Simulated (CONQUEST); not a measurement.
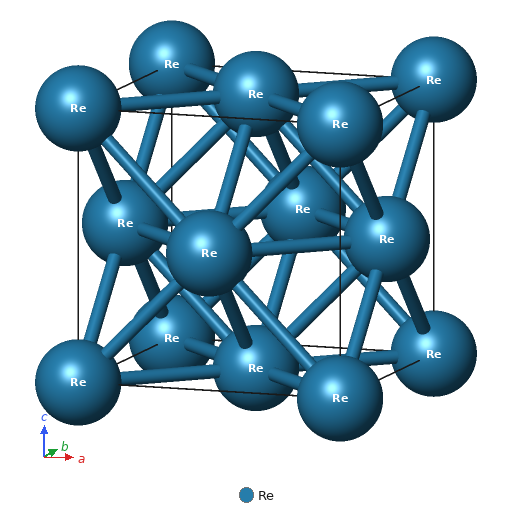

System: Re, space group Fm-3m (No. 225). The picture shows the conventional cell.

Starting cell:
```cif
data_structure
_symmetry_space_group_name_H-M 'P 1'
_symmetry_Int_Tables_number 1
_cell_length_a 2.7931
_cell_length_b 2.7931
_cell_length_c 3.9500
_cell_angle_alpha 90.000
_cell_angle_beta 90.000
_cell_angle_gamma 90.000
_cell_volume 30.81
loop_
_atom_site_label
_atom_site_type_symbol
_atom_site_fract_x
_atom_site_fract_y
_atom_site_fract_z
_atom_site_occupancy
Re1 Re 0.00000 0.00000 0.00000 1
Re2 Re 0.50000 0.50000 0.50000 1
```

How it was computed, with CONQUEST 1.3: DFT in numerical atomic orbitals with pseudopotentials, no spin polarisation; energies at scaled volumes of the given cell, shape and fractions fixed, counted from the fit's minimum, third-order Birch-Murnaghan fit. Level: PBE.

- k mesh: 9×9×7
- occupations: Fermi–Dirac
- smearing width: 0.05 eV
- potentials: PseudoDojo NC PBE
- program settings: basis DZP, grid points 32,32,40

What does the calculation give for the energy against volume? The volume takes the values 14.48, 14.79, 15.10, 15.41, 15.72, 16.02, 16.33 Å³/atom.

A third-order Birch–Murnaghan fit gives V0 = 15.17 Å³/atom, B0 = 365 GPa and B′ = 4.5. The energy is 38.35 meV/atom at volume 14.48 Å³/atom and 88.73 meV/atom at 16.33 Å³/atom; the lowest computed point is at volume 15.10 Å³/atom (0.34 meV/atom).

```
volume (Å³/atom)  energy (meV/atom)
           14.48              38.35
           14.79              11.32
           15.10               0.34
           15.41               4.03
           15.72              21.12
           16.02              49.83
           16.33              88.73
```

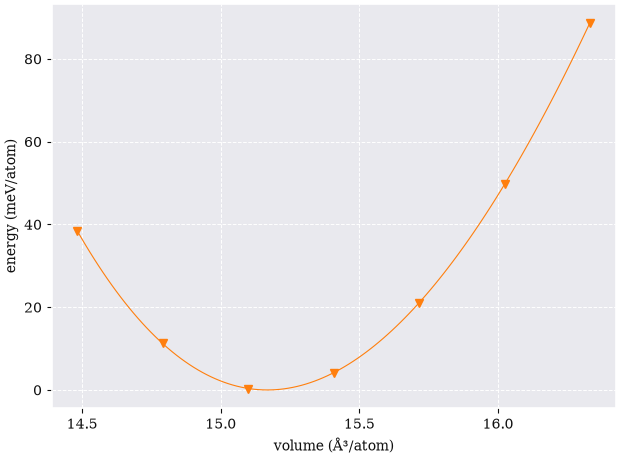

The PBE equation of state behind this took 7.1 min of wall time on one thread of Intel Xeon Platinum 8488C (Sapphire Rapids). The host was shared, so the time is rough.
